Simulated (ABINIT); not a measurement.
**B2O3 (Cmc2_1): bands and cutoff in G0W0 with ABINIT**

Wanted: a converged G0W0 gap of B2O3 (Cmc2_1), or an estimate of the limit.

Calculated with ABINIT 10.8.3; PBEsol and many-body steps on it, plane waves.

**1. The starting structure**

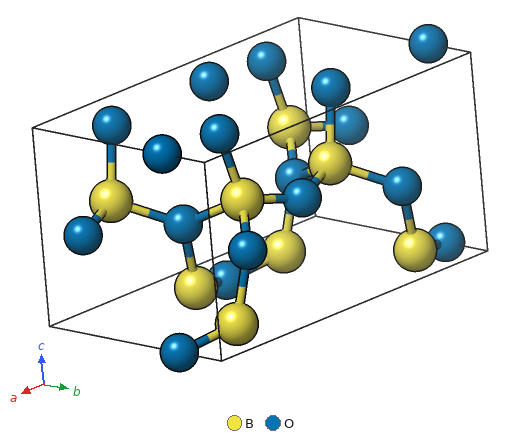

The cell as given, slightly off an axis (boron yellow, oxygen blue). This picture shows the conventional cell, with its axes. Bonds to atoms that aren't drawn are left out. Some periodic images of atoms are drawn too.

The cell and positions are those that the Materials Project relaxed with its own functionals (PBE, PBE+U or r2SCAN), kept fixed.

**2. Empty states on the mesh, 3×3×2 mesh, 402 bands**

This step: ABINIT 10.8.3; DFT, PBEsol, plane waves, norm-conserving pseudopotentials.

The sums over transitions need many empty states on a uniform mesh; this step solves for them.

Contents of run.abi:

```
acell 3*1.0 Angstrom
rprim 
  3.908652957500 -2.309224812200 0.000000000000
  3.908652957500 2.309224812200 0.000000000000
  0.000000000000 0.000000000000 4.133428500000
ntypat 2
znucl 5 8
natom 10
typat 1 1 1 1 2 2 2 2 2 2
xred 
  0.324448730000 0.005559930000 0.432205470000
  0.675551270000 0.994440070000 0.932205470000
  0.005559930000 0.324448730000 0.932205470000
  0.994440070000 0.675551270000 0.432205470000
  0.245118930000 0.754881070000 0.499814370000
  0.754881070000 0.245118930000 0.999814370000
  0.660523020000 0.921122190000 0.581586350000
  0.339476980000 0.078877810000 0.081586350000
  0.921122190000 0.660523020000 0.081586350000
  0.078877810000 0.339476980000 0.581586350000
pp_dirpath "pseudos"
pseudos "B.upf, O.upf"
ecut 36
ngkpt 3 3 2
nshiftk 1
shiftk 0 0 0
kptopt 1
chksymbreak 0
iscf -2
irdden 1
istwfk *1
nband 402
nbdbuf 36
tolwfr 1e-09
nstep 60
prtvol 0
indata_prefix "in"
outdata_prefix "out"
tmpdata_prefix "tmp"
```

The run is started by

```
$ OMP_NUM_THREADS=1 mpirun -n 4 abinit run.abi > log
```

Numbers of over 12 decimals in the logs are rounded to 6 here.

The program printed:

```text
.Version 10.8.3 of ABINIT. v10.8.2 released Aug 2026.

 Symmetries : space group Cm c 2_1 (# 36); Bravais oC (1-face-center ortho.)
[... echo of the input left out ...]
== DATASET  1 ==================================================================
-   mpi_nproc: 4, omp_nthreads: 1 (-1 if OMP is not activated)

--- !DatasetInfo
iteration_state: {dtset: 1, }
dimensions: {natom: 10, nkpt: 8, mband: 402, nsppol: 1, nspinor: 1, nspden: 1, mpw: 5220, }
cutoff_energies: {ecut:  36.0, pawecutdg:  -1.0, }
[...]
5.79216    5.80894    5.81562    5.83278    5.84222    5.84795    5.84982    5.86710
   5.89509    5.90964    5.92326    5.93379    5.95590    5.98018    5.99420    6.00505
   6.02057    6.04142
 prteigrs : prtvol=0 or 1, do not print more k-points.

== END DATASET(S) ==============================================================
================================================================================

 -outvars: echo values of variables after computation  --------
            nband         402
             nkpt           8
          spgroup          36
 [... the other variables as echoed above ...]

 Calculation completed.
```

It took 4 min on 4 MPI ranks of Arm Neoverse V2, shared host; peak memory 0.63 GiB.

This step gave:

```
gap                                                           : 8.555 eV
k of the valence top                                          : 0, 0, 0.5
k of the conduction bottom                                    : 0, 0, 0
least direct gap                                              : 8.796 eV
k points computed                                             : 8
lowest point of the top converged band, above the valence top : 149.5421 eV
```

On this mesh the gap is 8.555 eV.

The density comes from a self-consistent run that is not shown.

**3. Screening, 3×3×2 mesh, 91 bands, screening to 68.6 eV**

The RPA dielectric matrix is built and inverted for each q.

This step: RPA screening on PBEsol, plane waves, norm-conserving pseudopotentials.

run.abi: that of step 2 with these lines changed.

```diff
@@ -28,10 +28,11 @@
 chksymbreak 0
-iscf -2
-irdden 1
 istwfk *1
-nband 402
-nbdbuf 36
-tolwfr 1e-09
-nstep 60
-prtvol 0
+occopt 1
+irdwfk 1
+optdriver 3
+nband 91
+ecuteps 2.52
+inclvkb 2
+awtr 1
+symchi 1
 indata_prefix "in"
```

The program printed:

```text
.Version 10.8.3 of ABINIT. v10.8.2 released Aug 2026.

 Symmetries : space group Cm c 2_1 (# 36); Bravais oC (1-face-center ortho.)
[... echo of the input left out ...]
== DATASET  1 ==================================================================
-   mpi_nproc: 4, omp_nthreads: 1 (-1 if OMP is not activated)

--- !DatasetInfo
iteration_state: {dtset: 1, }
dimensions: {natom: 10, nkpt: 8, mband: 91, nsppol: 1, nspinor: 1, nspden: 1, mpw: 5220, }
cutoff_energies: {ecut:  36.0, pawecutdg:  -1.0, }
electrons: {nelect:   4.80000000E+01, charge:   0.00000000E+00, occopt:   1.00000000E+00, tsmear:   1.00000000E-02, }

 SCREENING: Calculation of the susceptibility and dielectric matrices

 Based on a program developped by R.W. Godby, V. Olevano, G. Onida, and L. Reining.
 Incorporated in ABINIT by V. Olevano, G.-M. Rignanese, and M. Torrent.
.Using double precision arithmetic ; gwpc =  8

[... cell and pseudopotentials left out ...]
--------------------------------------------------------------------------------

 ==== K-mesh for the wavefunctions ====
 Number of points in the irreducible wedge :     8
[... list of points left out ...]
 Together with  4 symmetry operations and time-reversal symmetry
 yields    18 points in the full Brillouin Zone.

 ==== Q-mesh for the screening function ====
 Number of points in the irreducible wedge :     8
[... list of points left out ...]
 Together with  4 symmetry operations and time-reversal symmetry
 yields    18 points in the full Brillouin Zone.

 setmesh: FFT mesh size selected  =    32x   32x   30
          total number of points  =        30720

 vcoul_init : cutoff-mode = AUXILIARY_FUNCTION
 q-points for optical limit:   1
     1)      0.000010    0.000020    0.000030

- screening: taking advantage of time-reversal symmetry
- Maximum band index for partially occupied states nbvw = 24
- Remaining bands to be divided among processors   nbcw = 67
- Number of bands treated by each node ~16

 Number of electrons calculated from density =   48.0000; Expected =   48.0000
 average of density, n =  0.095326
 r_s =    1.3580
 omega_plasma =   29.7825 [eV]

 calculating chi0 at frequencies [eV] :
  1    0.000000E+00    0.000000E+00
  2    0.000000E+00    2.978249E+01

--------------------------------------------------------------------------------
  q-point number  1        q = ( 0.000000, 0.000000, 0.000000) [r.l.u.]
--------------------------------------------------------------------------------
[... chi0 elements left out ...]
 For q-point:  0.000010 0.000020 0.000030
  dielectric constant =   2.9334
  dielectric constant without local fields =   3.0716

  Average fulfillment of the sum rule on Im[epsilon] for q-point    1 :     50.35  [%]
[... wings left out ...]
  q-point number  2        q = ( 0.333333, 0.000000, 0.000000) [r.l.u.]
--------------------------------------------------------------------------------
[... chi0 elements left out ...]
  Average fulfillment of the sum rule on Im[epsilon] for q-point    2 :     61.00  [%]

 [... 6 further q-points ...]
```

Wall time 33 s (4 MPI ranks); peak memory 1.1 GiB; 2.2 min of CPU time.

Numbers from this step:

| Quantity | Value |
| --- | --- |
| ε∞ with local fields, on this mesh, along the program's q direction | 2.933 |
| the same without local fields | 3.072 |
| plasma frequency | 29.78 eV |
| plane waves in the screening matrix | 91 |

Local fields lower ε∞ by 4 %. On a Γ-centred mesh this coarse the value itself is usually too large, while a short band sum pulls it down.

**4. 91 bands, 68.6 eV**

The self-energy is evaluated for the states that the input lists, and the levels follow from it, in one-shot runs by the linearised quasiparticle equation.

This step: G0W0 on PBEsol, plane waves, norm-conserving pseudopotentials.

run.abi: that of step 3 with these lines changed.

```diff
@@ -31,8 +31,17 @@
 irdwfk 1
-optdriver 3
+optdriver 4
 nband 91
+gwcalctyp 0
+ecutsigx 36
+symsigma 1
+nkptgw 2
+kptgw 
+  0.0000000000 0.0000000000 0.5000000000
+  0.0000000000 0.0000000000 0.0000000000
+bdgw 
+  23 26
+  23 26
 ecuteps 2.52
-inclvkb 2
-awtr 1
-symchi 1
+irdscr 1
+ppmodel 1
 indata_prefix "in"
```

The program printed:

```text
.Version 10.8.3 of ABINIT. v10.8.2 released Aug 2026.

 Symmetries : space group Cm c 2_1 (# 36); Bravais oC (1-face-center ortho.)
[... echo of the input left out ...]
== DATASET  1 ==================================================================
-   mpi_nproc: 4, omp_nthreads: 1 (-1 if OMP is not activated)

--- !DatasetInfo
iteration_state: {dtset: 1, }
dimensions: {natom: 10, nkpt: 8, mband: 91, nsppol: 1, nspinor: 1, nspden: 1, mpw: 5220, }
cutoff_energies: {ecut:  36.0, pawecutdg:  -1.0, }
electrons: {nelect:   4.80000000E+01, charge:   0.00000000E+00, occopt:   1.00000000E+00, tsmear:   1.00000000E-02, }

 SIGMA: Calculation of the GW corrections

 Based on a program developped by R.W. Godby, V. Olevano, G. Onida, and L. Reining.
 Incorporated in ABINIT by V. Olevano, G.-M. Rignanese, and M. Torrent.
.Using double precision arithmetic ; gwpc =  8

[... cell and pseudopotentials left out ...]
--------------------------------------------------------------------------------

 ==== K-mesh for the wavefunctions ====
 Number of points in the irreducible wedge :     8
[... list of points left out ...]
 Together with  4 symmetry operations and time-reversal symmetry
 yields    18 points in the full Brillouin Zone.

 ==== Q-mesh for screening function ====
 Number of points in the irreducible wedge :     8
[... list of points left out ...]
 Together with  4 symmetry operations and time-reversal symmetry
 yields    18 points in the full Brillouin Zone.

 vcoul_init : cutoff-mode = AUXILIARY_FUNCTION
 q-points for optical limit:   1
     1)      0.000010    0.000020    0.000030
 setmesh: FFT mesh size selected  =    54x   54x   48
          total number of points  =       139968

 Number of electrons calculated from density =   48.0000; Expected =   48.0000
 average of density, n =  0.095326
 r_s =    1.3580
 omega_plasma =   29.7825 [eV]

 === KS Band Gaps ===
  >>>> For spin  1
   Minimum direct gap =   8.7955 [eV], located at k-point      :   0.0000  0.0000  0.0000
   Fundamental gap    =   8.5549 [eV], Top of valence bands at :   0.0000  0.0000  0.5000
                                       Bottom of conduction at :   0.0000  0.0000  0.0000
 SIGMA fundamental parameters:
 PLASMON POLE MODEL  1
 number of plane-waves for SigmaX                 5217
 number of plane-waves for SigmaC and W             91
 number of plane-waves for wavefunctions          5217
 number of bands                                    91
 number of independent spin polarizations            1
 number of spinorial components                      1
 number of k-points in IBZ                           8
 number of q-points in IBZ                           8
 number of symmetry operations                       4
 number of k-points in BZ                           18
 number of q-points in BZ                           18
 number of frequencies for dSigma/dE                 9
 frequency step for dSigma/dE [eV]                0.25
 number of omega for Sigma on real axis              0
 max omega for Sigma on real axis  [eV]           0.00
 zcut for avoiding poles [eV]                     0.10

 EPSILON^-1 parameters (SCR file):
 dimension of the eps^-1 matrix on file             91
 dimension of the eps^-1 matrix used                91
 number of plane-waves for wavefunctions          5217
 number of bands                                    91
 number of q-points in IBZ                           8
 number of frequencies                               2
 number of real frequencies                          1
 number of imag frequencies                          1

 matrix elements of self-energy operator (all in [eV])

 Perturbative Calculation

--- !SelfEnergy_ee
iteration_state: {dtset: 1, }
kpoint     : [   0.000,    0.000,    0.500, ]
spin       : 1
KS_gap     :    8.934
QP_gap     :   12.228
Delta_QP_KS:    3.294
data: !SigmaeeData |
     Band     E0 <VxcDFT>   SigX SigC(E0)      Z dSigC/dE  Sig(E)    E-E0       E
       23   3.071 -20.366 -26.306   4.605   0.835  -0.197 -21.481  -1.115   1.955
       24   3.071 -20.365 -26.306   4.605   0.835  -0.197 -21.481  -1.115   1.955
       25  12.004 -13.974  -7.476  -3.977   0.865  -0.157 -11.795   2.179  14.183
       26  12.004 -13.974  -7.476  -3.977   0.865  -0.157 -11.795   2.179  14.183

--- !SelfEnergy_ee
iteration_state: {dtset: 1, }
kpoint     : [   0.000,    0.000,    0.000, ]
spin       : 1
KS_gap     :    8.796
QP_gap     :   11.310
Delta_QP_KS:    2.514
data: !SigmaeeData |
     Band     E0 <VxcDFT>   SigX SigC(E0)      Z dSigC/dE  Sig(E)    E-E0       E
       23   2.811 -19.789 -25.793   4.570   0.836  -0.196 -20.988  -1.199   1.612
       24   2.830 -20.117 -25.799   4.396   0.836  -0.195 -21.193  -1.076   1.754
       25  11.626 -12.858  -7.486  -3.725   0.873  -0.146 -11.420   1.438  13.064
       26  12.200 -13.065  -6.778  -3.709   0.868  -0.152 -10.827   2.238  14.438

== END DATASET(S) ==============================================================
================================================================================

 -outvars: echo values of variables after computation  --------
           etotal      0.0000000000E+00
            nband          91
             nkpt           8
          spgroup          36
 [... the other variables as echoed above ...]

 Calculation completed.
```

It took 3.8 s on 4 MPI ranks; peak memory 0.64 GiB; 15 s of CPU time.

Numbers from this step:

- G0W0 gap on the points computed: 11.11 eV
- starting gap on the mesh: 8.555 eV
- k of the valence top: 0, 0, 0.5
- k of the conduction bottom: 0, 0, 0
- Z at the valence top: 0.835
- Z at the conduction bottom: 0.873
- least direct G0W0 gap on the computed points: 11.31 eV

The gap on the mesh goes from 8.55 eV to 11.11 eV, a correction of +2.55 eV.

**5. Screening, 3×3×2 mesh, 127 bands, screening to 90.6 eV**

This step: RPA screening on PBEsol, plane waves, norm-conserving pseudopotentials.

run.abi: that of step 4 with these lines changed.

```diff
@@ -31,17 +31,8 @@
 irdwfk 1
-optdriver 4
-nband 91
-gwcalctyp 0
-ecutsigx 36
-symsigma 1
-nkptgw 2
-kptgw 
-  0.0000000000 0.0000000000 0.5000000000
-  0.0000000000 0.0000000000 0.0000000000
-bdgw 
-  23 26
-  23 26
-ecuteps 2.52
-irdscr 1
-ppmodel 1
+optdriver 3
+nband 127
+ecuteps 3.33
+inclvkb 2
+awtr 1
+symchi 1
 indata_prefix "in"
```

The program printed:

```text
.Version 10.8.3 of ABINIT. v10.8.2 released Aug 2026.

 Symmetries : space group Cm c 2_1 (# 36); Bravais oC (1-face-center ortho.)
[... echo of the input left out ...]
== DATASET  1 ==================================================================
-   mpi_nproc: 4, omp_nthreads: 1 (-1 if OMP is not activated)

--- !DatasetInfo
iteration_state: {dtset: 1, }
dimensions: {natom: 10, nkpt: 8, mband: 127, nsppol: 1, nspinor: 1, nspden: 1, mpw: 5220, }
cutoff_energies: {ecut:  36.0, pawecutdg:  -1.0, }
electrons: {nelect:   4.80000000E+01, charge:   0.00000000E+00, occopt:   1.00000000E+00, tsmear:   1.00000000E-02, }

 SCREENING: Calculation of the susceptibility and dielectric matrices

 Based on a program developped by R.W. Godby, V. Olevano, G. Onida, and L. Reining.
 Incorporated in ABINIT by V. Olevano, G.-M. Rignanese, and M. Torrent.
.Using double precision arithmetic ; gwpc =  8

[... cell and pseudopotentials left out ...]
--------------------------------------------------------------------------------

 ==== K-mesh for the wavefunctions ====
 Number of points in the irreducible wedge :     8
[... list of points left out ...]
 Together with  4 symmetry operations and time-reversal symmetry
 yields    18 points in the full Brillouin Zone.

 ==== Q-mesh for the screening function ====
 Number of points in the irreducible wedge :     8
[... list of points left out ...]
 Together with  4 symmetry operations and time-reversal symmetry
 yields    18 points in the full Brillouin Zone.

 setmesh: FFT mesh size selected  =    36x   36x   30
          total number of points  =        38880

 vcoul_init : cutoff-mode = AUXILIARY_FUNCTION
 q-points for optical limit:   1
     1)      0.000010    0.000020    0.000030

- screening: taking advantage of time-reversal symmetry
- Maximum band index for partially occupied states nbvw = 24
- Remaining bands to be divided among processors   nbcw = 103
- Number of bands treated by each node ~25

 Number of electrons calculated from density =   48.0000; Expected =   48.0000
 average of density, n =  0.095326
 r_s =    1.3580
 omega_plasma =   29.7825 [eV]

 calculating chi0 at frequencies [eV] :
  1    0.000000E+00    0.000000E+00
  2    0.000000E+00    2.978249E+01

--------------------------------------------------------------------------------
  q-point number  1        q = ( 0.000000, 0.000000, 0.000000) [r.l.u.]
--------------------------------------------------------------------------------
[... chi0 elements left out ...]
 For q-point:  0.000010 0.000020 0.000030
  dielectric constant =   2.9346
  dielectric constant without local fields =   3.0887

  Average fulfillment of the sum rule on Im[epsilon] for q-point    1 :     62.09  [%]
[... wings left out ...]
  q-point number  2        q = ( 0.333333, 0.000000, 0.000000) [r.l.u.]
--------------------------------------------------------------------------------
[... chi0 elements left out ...]
  Average fulfillment of the sum rule on Im[epsilon] for q-point    2 :     70.43  [%]

 [... 6 further q-points ...]
```

Wall time 53 s (4 MPI ranks); peak memory 1.5 GiB.

This step gave:

* ε∞ with local fields, on this mesh, along the program's q direction: 2.935
* the same without local fields: 3.089
* plasma frequency: 29.78 eV
* plane waves in the screening matrix: 151

(Part 1 of 2 ends here.)

[Paths, hosts, dates, memory and timing lines, banners, echoed tables and standing remarks are left out of the program output.]

[Logs are printed without paths, hosts, clocks, repeated set-up lines and the standing remarks that a program may print on its own settings, such as how far it seeks lower states.]

[Runs of the session that timed out or met a known fault of the program may be left out.]

[Hosts, paths, dates, database ids (printed as entryN), source tags and the programs' standing remarks are cut or masked in the printed files.]

[G0W0 gaps are taken among the corrected bands and points alone; a level outside them can change the order at an edge.]

[Where the unnamed code stands beside ABINIT at settings called matched, ABINIT's density can come from a denser mesh and the files from another edition; pairs whose starting gaps differed by over 0.03 eV were left out, so agreement reads better than it is.]
